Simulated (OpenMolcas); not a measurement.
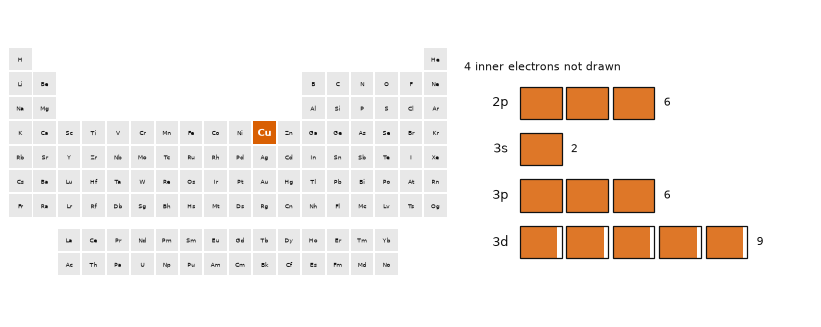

*Left, the place of copper in the periodic table; right, the outer shells of the leading configuration of the lowest level: a box for each of the 2l + 1 orbitals, shaded by the share of the shell that is filled, with the electron count at the right.*

**Multiconfigurational calculation for Cu²⁺**

- system: Cu²⁺, among 6 point charges of −2.2 e at 2.13 Å, octahedron (Oh), whose field is part of the energies.
- method: state-averaged SS-CASPT2, IPEA shift 0.25, imaginary shift 0.1 hartree, closed shells 3s 3p correlated, active space 9 electrons in the shell 3d, basis ANO-RCC-VDZP, DKH2 scalar Hamiltonian, spin-orbit coupling by RASSI with atomic mean-field integrals (OpenMolcas)

## Input
```
&GATEWAY
Coord
1

Cu 0.0 0.0 0.0
Basis=ANO-RCC-VDZP
Group=XYZ
NoMove
AngMom=0.0 0.0 0.0
AMFI
XField
3 Angstrom 0
2.130000 0.000000 0.000000 -2.200000
0.000000 2.130000 0.000000 -2.200000
0.000000 0.000000 2.130000 -2.200000
&SEWARD
&RASSCF
FileOrb=start.orb
Symmetry=1
Spin=2
nActEl=9 0 0
Inactive=3 6
Ras2=5 0
CIRoot=5 5 1
SDav=5
CIMx=300
Iter=120 100
PrWF=0.3
OrbListing=Nothing
MaxOrb=0
>>> COPY $Project.JobIph JOB001
&RASSI
NrOfJobIphs=1 5
1 2 3 4 5
IphNames
JOB001
EJob
SpinOrbit
DIPRint=1.0
SOCoupling=1000.0
Subsets=2
Property=9
'ANGMOM' 1 'ANGMOM' 2 'ANGMOM' 3 'MLTPL  1' 1 'MLTPL  1' 2 'MLTPL  1' 3
'AMFI' 1 'AMFI' 2 'AMFI' 3
SOProperty=3
'ANGMOM' 1 'ANGMOM' 2 'ANGMOM' 3
>>> COPY JOB001 $Project.JobIph
&CASPT2
Multistate=5 1 2 3 4 5
NoMult
Frozen=2 3
IPEA=0.25
Imaginary=0.1
MaxIter=60
WThr=0.0 0.3 0.05
PrWF=0.5
NoMix
```

The file start.orb holds starting orbitals from an earlier step. A driver script formed the levels outside the program, from RASSI's spin-orbit matrix and the CASPT2 energies (for multi-state variants, the effective Hamiltonian), averaged over the components of each term or state. The log and the time are those of the CASPT2 step.

Run as:
```bash
OMP_NUM_THREADS=1 MOLCAS_MEM=1689 MOLCAS_PROJECT=a pymolcas a.inp > a.log  # once for each step of the input, in one work folder
```

## Output (extracts)
```
--- CASPT2 ---
Orbital specifications:
      -----------------------

      Symmetry species                           1   2
                                                ag  au
      Frozen orbitals                            2   3
      Inactive orbitals                          1   3
      Active orbitals                            5   0
      Secondary orbitals                         7  13
      Deleted orbitals                           0   0
      Number of basis functions                 15  19
Type of calculation                        SS-CASPT2
      Fock operator                              state-specific
      IPEA shift                                 0.25
      Real shift                                 0.00
      Imaginary shift                            0.10
      The input orbitals will be transformed to quasi-canonical
Reference energy:       -1658.7767965094
      E2 (Non-variational):      -0.5268194148
      Shift correction:          -0.0001228746
      E2 (Variational):          -0.5269422895
      Total energy:           -1659.3037387989
      Residual norm:              0.0000001511
      Reference weight:           0.93172
      Contributions to the CASPT2 correlation energy
      Active & Virtual Only:         -0.3022600825
      One Inactive Excited:          -0.1750116167
      Two Inactive Excited:          -0.0495477156
Reference energy:       -1658.7767965094
      E2 (Non-variational):      -0.5268172665
      Shift correction:          -0.0001227480
      E2 (Variational):          -0.5269400145
      Total energy:           -1659.3037365239
      Residual norm:              0.0000008436
      Reference weight:           0.93172
      Contributions to the CASPT2 correlation energy
      Active & Virtual Only:         -0.3022584610
      One Inactive Excited:          -0.1750111436
      Two Inactive Excited:          -0.0495476619
::    CASPT2 Root  1     Total energy:  -1659.30373880
::    CASPT2 Root  2     Total energy:  -1659.30373652
::    CASPT2 Root  3     Total energy:  -1659.28769241
::    CASPT2 Root  4     Total energy:  -1659.28769241
::    CASPT2 Root  5     Total energy:  -1659.28769141
```

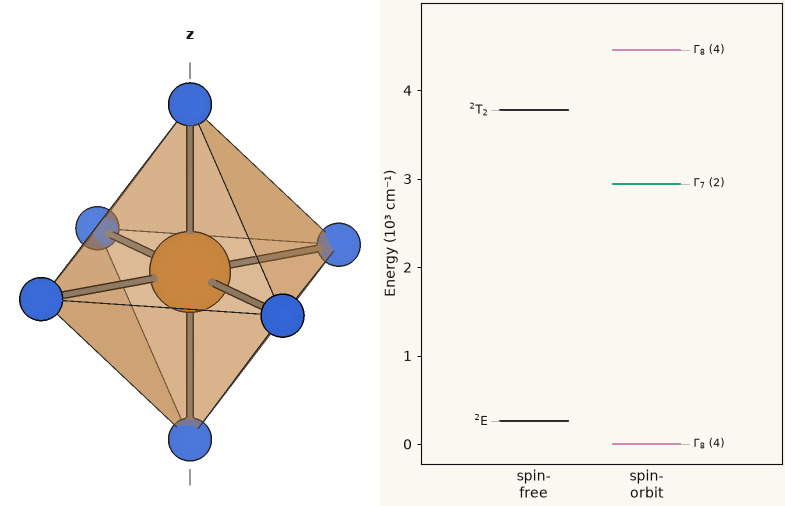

*Cu²⁺ (3d⁹) among 6 point charges of −2.2 e at 2.13 Å, arranged as: octahedron (Oh), with its levels. Labels give the representation in O, Td, D4 or D3 as the site allows (double group for half-integer spin) where it could be assigned and, in brackets, the degeneracy; spin-free states, where drawn, share the zero of the spin-orbit levels.*

The ground level is Γ₈, 4-fold degenerate, 100 % from states of spin multiplicity 2. The next level lies at 2,950 cm⁻¹ (Γ₇). The lowest spin-free state is ²E, from the free-ion D term; of the same spin there follows at 3,520 cm⁻¹ (²T₂) above it. A ligand-field fit to the spin-free states gives |10Dq| = 3,520 cm⁻¹.

## Summary

- outcome: converged
- energy of the lowest spin-free term: −1659.30374 hartree
- energy of the lowest spin-orbit level: −1659.30491 hartree
- CASPT2 correlation energy: −0.5269 hartree
- largest spread among components of a term: 0.5 cm⁻¹
- lowest reference weight: 0.932
- hardware: 1 thread of AMD EPYC (Zen 3), 192 GiB of memory available, shared host
- wall time: 0.97 s

## Notes

To bear in mind: orbital doublet at a regular site, Jahn-Teller distortion not allowed for; point charges lack covalency, field too small at true ligand charges.
